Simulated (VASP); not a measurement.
# Structure of VSi₂

VSi₂ in the hexagonal space group P6₂22; a = 4.520 Å and c = 6.327 Å. The picture shows the structure after relaxing cell and atoms with PBEsol in VASP.

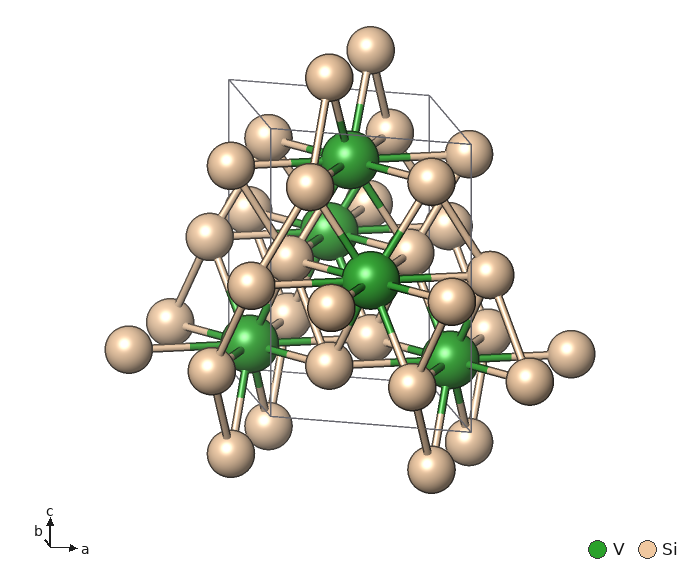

The frame is the conventional cell. Atoms beyond the cell are drawn where they complete the neighbours of those inside.

Around each V lie ten Si, four at 2.49 Å and six at 2.60–2.63 Å. Each Si is bound to two Si and five V. The bonds link all atoms into one three-dimensional net.

The conventional cell holds 3 formula units in 111.9 Å³, which makes a density of 4.77 g/cm³. The run says nothing on whether this crystal structure is the stable one.

Measured cost: 7.3 min on 4 MPI ranks of AMD EPYC 7R43 (Zen 3), shared host (VASP, whole script (driven by ASE), PBEsol, spin-polarised, VSi2, 9 atoms, k-mesh 6×6×4, cutoff 400 eV).
